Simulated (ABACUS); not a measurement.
Run report: Th, converge calculation (part 1 of 2)

System: Th (1 atom in the cell).
Method: Kohn-Sham DFT of a periodic cell, PBEsol, unnamed-code NC PBE, unnamed-code NC actinides, no spin polarisation (ABACUS 3.10.1).

The structure derives from an entry of the Crystallography Open Database. It belongs to a series of runs on one base structure; here: lcao_dr = 0.01.

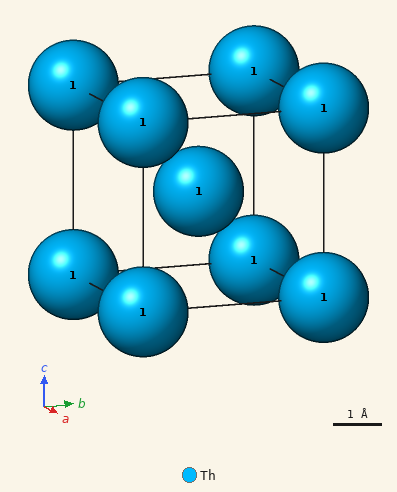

The input geometry (spheres-only view of the cell 2 times as large as that of the calculation, set on its symmetry axes, seen slightly off an axis; atoms are numbered from 1 in the order of the input).

## The input
```
INPUT_PARAMETERS
suffix              Th
calculation         scf
basis_type          lcao
pseudo_dir          ./
orbital_dir         ./
symmetry            1
dft_functional      pbesol
ecutwfc             100
pseudo_rcut         10
nspin               1
nbands              15
ks_solver           genelpa
smearing_method     mp
smearing_sigma      0.00734986
scf_thr             1e-07
scf_nmax            100
mixing_type         broyden
mixing_beta         0.7
cal_force           1
cal_stress          1
out_mul             1
lcao_dr             0.01
```

## File STRU
```
ATOMIC_SPECIES
Th 232.0377 Th.upf

NUMERICAL_ORBITAL
Th_confined-atom_8au_4s3p4d3f.orb

LATTICE_CONSTANT
1.8897261246

LATTICE_VECTORS
-2.0550000000 2.0550000000 2.0550000000
2.0550000000 -2.0550000000 2.0550000000
2.0550000000 2.0550000000 -2.0550000000

ATOMIC_POSITIONS
Direct

Th
0.0
1
0.0000000000 0.0000000000 0.0000000000 1 1 1
```

## File KPT
```
K_POINTS
0
Gamma
8 8 8 0 0 0
```

Run on 4 threads of Intel Xeon (Sapphire Rapids), 16 GiB of memory available, shared host.

Launched with:
```bash
OMP_NUM_THREADS=1 mpirun -np 4 abacus > log
```

## What the program printed
```
ABACUS v3.10.1

               Atomic-orbital Based Ab-initio Computation at UStc

 ------------------------------------------------------------------------------------

 READING GENERAL INFORMATION
                           global_out_dir = OUT.Th/
                           global_in_card = INPUT
                               pseudo_dir = ./
                              orbital_dir = ./
                                    DSIZE = 4
                                    GSIZE = 1

 READING UNITCELL INFORMATION
                                    ntype = 1
                  lattice constant (Bohr) = 1.88973
              lattice constant (Angstrom) = 1

 READING ATOM TYPE 1
                               atom label = Th
                      L=0, number of zeta = 4
                      L=1, number of zeta = 3
                      L=2, number of zeta = 4
                      L=3, number of zeta = 3
             number of atom for this type = 1

                        TOTAL ATOM NUMBER = 1
DIRECT COORDINATES
    atom                   x                   y                   z     mag                  vx                  vy                  vz
taud_Th1            0.0000000000        0.0000000000        0.0000000000  0.0000        0.0000000000        0.0000000000        0.0000000000

                          Volume (Bohr^3) = 234.257
                             Volume (A^3) = 34.7132

 Lattice vectors: (Cartesian coordinate: in unit of a_0)
               -2.055              +2.055              +2.055
               +2.055              -2.055              +2.055
               +2.055              +2.055              -2.055
 Reciprocal vectors: (Cartesian coordinate: in unit of 2 pi/a_0)
                   +0           +0.243309           +0.243309
            +0.243309                  +0           +0.243309
            +0.243309           +0.243309                  +0
 The esolver type has been set to : ksdft_lcao

                PAO radial cut off (Bohr) = 10

 Read in pseudopotential file is Th.upf
                     pseudopotential type = NC
          exchange-correlation functional = PBE
                 nonlocal core correction = 1
                        valence electrons = 22
                                     lmax = 3
                           number of zeta = 6
                     number of projectors = 8
                           L of projector = 0
                           L of projector = 0
                           L of projector = 1
                           L of projector = 1
                           L of projector = 2
                           L of projector = 2
                           L of projector = 3
                           L of projector = 3
 XC functional updated to : pbesol
          exchange-correlation functional = PBESOL
     initial pseudo atomic orbital number = 22

 SETUP THE ELECTRONS NUMBER
            electron number of element Th = 22
      total electron number of element Th = 22
            AUTOSET number of electrons:  = 22
                           occupied bands = 11
                                   NLOCAL = 54
                                   NBANDS = 15
                                   NBANDS = 15
                                   NLOCAL = 54

%%%%%%%%%%%%%%%%%%%%%%%%%%%%%%%%%%%%%%%%%%%%%%%%%%%%%%%%%%%%%%%%%%%%%%%%%%%%%%%%%%%%%%%%%%%%%%%%%%%%%%%%%%
 Warning: the number of valence electrons in pseudopotential > 4 for Th: [Rn] 6d2 7s2
 Pseudopotentials with additional electrons can yield (more) accurate outcomes, but may be less efficient.
 If you're confident that your chosen pseudopotential is appropriate, you can safely ignore this warning.
%%%%%%%%%%%%%%%%%%%%%%%%%%%%%%%%%%%%%%%%%%%%%%%%%%%%%%%%%%%%%%%%%%%%%%%%%%%%%%%%%%%%%%%%%%%%%%%%%%%%%%%%%%

 SETUP THE PLANE WAVE BASIS
 energy cutoff for charge/potential (unit:Ry) = 400
            fft grid for charge/potential = [ 45, 45, 45 ]
                        fft grid division = [ 3, 3, 3 ]
        big fft grid for charge/potential = [ 15, 15, 15 ]
                                     nbxx = 900
                                     nrxx = 24300

 SETUP PLANE WAVES FOR CHARGE/POTENTIAL
                    number of plane waves = 31533
                         number of sticks = 1351

 PARALLEL PW FOR CHARGE/POTENTIAL
     PROC   COLUMNS(POT)             PW
        1            338           7884
        2            338           7884
        3            338           7884
        4            337           7881
 --------------- sum -------------------
        4           1351          31533
                            number of |g| = 278
                                  max |g| = 36.1116
                                  min |g| = 0.118399

----------- Double Check Mixing Parameters Begin ------------
mixing_type: broyden
mixing_beta: 0.7
mixing_gg0: 1
mixing_gg0_min: 0.1
mixing_ndim: 8
----------- Double Check Mixing Parameters End ------------

 LATTICE VECTORS: (CARTESIAN COORDINATE: IN UNIT OF A0)
               -2.055              +2.055              +2.055
               +2.055              -2.055              +2.055
               +2.055              +2.055              -2.055
                       right hand lattice = 1
                                   NORM_A = 3.55936
                                   NORM_B = 3.55936
                                   NORM_C = 3.55936
                           ALPHA (DEGREE) = 109.471
                           BETA  (DEGREE) = 109.471
                           GAMMA (DEGREE) = 109.471

 The lattice vectors have been changed (STRU_SIMPLE.cif)

(for optimal symmetric configuration:)
                             BRAVAIS TYPE = 2
                     BRAVAIS LATTICE NAME = 02. Cubic I (body-centered)
                                    ibrav = 2
                                    IBRAV = 2
                                  BRAVAIS = BODY CENTERED CUBIC
                       LATTICE CONSTANT A = 4.11
Original cell was already a primitive cell.
                        ROTATION MATRICES = 48
              PURE POINT GROUP OPERATIONS = 48
                   SPACE GROUP OPERATIONS = 48
                              POINT GROUP = O_h
               POINT GROUP IN SPACE GROUP = O_h

 SETUP K-POINTS
                                    nspin = 1
                   Input type of k points = Monkhorst-Pack(Gamma)
                                   nkstot = 512
                       right hand lattice = 1
(for reciprocal lattice: )
                             BRAVAIS TYPE = 3
                     BRAVAIS LATTICE NAME = 03. Cubic F (face-centered)
                                    ibrav = 3
                       right hand lattice = 1
(for k-lattice: )
                             BRAVAIS TYPE = 3
                     BRAVAIS LATTICE NAME = 03. Cubic F (face-centered)
                                    ibrav = 3
                       right hand lattice = 1
                        ROTATION MATRICES = 48
                               nkstot_ibz = 29
K-POINTS REDUCTION ACCORDING TO SYMMETRY
     IBZ    DIRECT_X    DIRECT_Y    DIRECT_Z  WEIGHT  ibz2bz
       1  0.00000000  0.00000000  0.00000000  0.0020       0
       2 -0.12500000  0.12500000  0.00000000  0.0234       1
       3 -0.25000000  0.25000000  0.00000000  0.0234       2
       4 -0.37500000  0.37500000  0.00000000  0.0234       3
       5  0.50000000  0.50000000  0.00000000  0.0117       4
       6 -0.25000000  0.12500000  0.12500000  0.0469       9
       7 -0.12500000  0.37500000 -0.25000000  0.0938      10
       8  0.50000000  0.37500000  0.12500000  0.0938      11
       9  0.50000000  0.25000000  0.25000000  0.0469      18
      10  0.37500000  0.37500000  0.25000000  0.0469      19
      11 -0.12500000  0.37500000 -0.12500000  0.0156      73
      12  0.50000000  0.25000000  0.12500000  0.0469      74
      13  0.37500000  0.37500000  0.12500000  0.0234      75
      14 -0.12500000  0.12500000  0.12500000  0.0117      79
      15  0.37500000  0.25000000  0.25000000  0.0469      82
      16 -0.25000000  0.12500000  0.25000000  0.0469      86
      17 -0.37500000  0.37500000  0.12500000  0.0469      93
      18 -0.37500000  0.25000000  0.25000000  0.0469      94
      19  0.50000000  0.50000000  0.12500000  0.0234     100
      20  0.50000000  0.37500000  0.25000000  0.0938     101
      21  0.37500000  0.37500000  0.37500000  0.0156     109
      22  0.25000000  0.25000000  0.25000000  0.0039     146
      23  0.25000000  0.25000000 -0.25000000  0.0117     150
      24 -0.37500000  0.37500000  0.25000000  0.0469     157
      25  0.50000000  0.50000000  0.25000000  0.0234     164
      26  0.50000000  0.37500000  0.37500000  0.0469     165
      27 -0.37500000  0.37500000  0.37500000  0.0117     221
      28  0.50000000  0.50000000  0.37500000  0.0234     228
      29  0.50000000  0.50000000  0.50000000  0.0020     292

                               nkstot now = 29
[... K-POINTS DIRECT COORDINATES: 29 rows ...]

           k-point number in this process = 29
       minimum distributed K point number = 29
[... stars of the k points ...]

[... K-POINTS CARTESIAN COORDINATES: 29 rows ...]

[... K-POINTS DIRECT COORDINATES: 29 rows ...]

 SETUP PLANE WAVES FOR WAVE FUNCTIONS
     energy cutoff for wavefunc (unit:Ry) = 100
              fft grid for wave functions = [ 45, 45, 45 ]
                    number of plane waves = 5895
                         number of sticks = 449

 PARALLEL PW FOR WAVE FUNCTIONS
     PROC   COLUMNS(POT)             PW
        1            112           1474
        2            113           1474
        3            112           1474
        4            112           1473
 --------------- sum -------------------
        4            449           5895

 SET NONLOCAL PSEUDOPOTENTIAL PROJECTORS
 max number of nonlocal projetors among all species is 8

 -------------------------------------------
 SELF-CONSISTENT
 -------------------------------------------

 SETUP SEARCHING RADIUS FOR PROGRAM TO SEARCH ADJACENT ATOMS
                  longest orb rcut (Bohr) = 8
   longest nonlocal projector rcut (Bohr) = 2.18
                     search radius (Bohr) = 20.4
              searching radius is (Bohr)) = 20.4
         searching radius unit is (Bohr)) = 1.89
                         PeriodicBoundary = 1
                        Radius(unit:lat0) = 10.8
                                   glayer = [ 5, 5, 5 ]
                             glayer_minus = [ 4, 4, 4 ]

Find the coordinate range of the input atom(unit:lat0).
                                  min_tau = [ -24.7, -24.7, -24.7 ]
                                  max_tau = [ 24.7, 24.7, 24.7 ]
                                BoxNumber = [ 9, 9, 9 ]

 SETUP EXTENDED REAL SPACE GRID FOR GRID INTEGRATION
                          real space grid = [ 45, 45, 45 ]
                 big cell numbers in grid = [ 15, 15, 15 ]
             meshcell numbers in big cell = [ 3, 3, 3 ]
                        extended fft grid = [ 22, 22, 22 ]
                dimension of extened grid = [ 60, 60, 60 ]
                            UnitCellTotal = 125
              Atom number in sub-FFT-grid = 1
    Local orbitals number in sub-FFT-grid = 54
                                ParaV.nnr = 47385
                                 init_chg = atomic

 LCAO ALGORITHM --------------- ION=   1  ELEC=   1--------------------------------

 Density error is 0.021174578292
----------------------------------------------------------
     Energy           Rydberg                 eV
----------------------------------------------------------
 E_KohnSham     -346.6257907657      -4716.0858281699
 E_Harris       -348.5719470597      -4742.5646429667
 E_Fermi        1.2843156241         17.4740105180
----------------------------------------------------------

 LCAO ALGORITHM --------------- ION=   1  ELEC=   2--------------------------------

 Density error is 0.00419237167955
----------------------------------------------------------
     Energy           Rydberg                 eV
----------------------------------------------------------
 E_KohnSham     -346.6297958470      -4716.1403200963
 E_Harris       -346.4809804926      -4714.1155833268
 E_Fermi        1.2708876401         17.2913134231
----------------------------------------------------------

 LCAO ALGORITHM --------------- ION=   1  ELEC=   3--------------------------------

 Density error is 0.00146601861106
----------------------------------------------------------
     Energy           Rydberg                 eV
----------------------------------------------------------
 E_KohnSham     -346.6298227361      -4716.1406859410
 E_Harris       -346.6432933865      -4716.3239635417
 E_Fermi        1.2716841949         17.3021511070
----------------------------------------------------------

 LCAO ALGORITHM --------------- ION=   1  ELEC=   4--------------------------------

 Density error is 0.000100193851682
----------------------------------------------------------
     Energy           Rydberg                 eV
```

The ABACUS run behind this took 8.9 s on 4 MPI ranks of Intel Xeon Platinum 8488C (Sapphire Rapids). The machine was shared with other jobs.
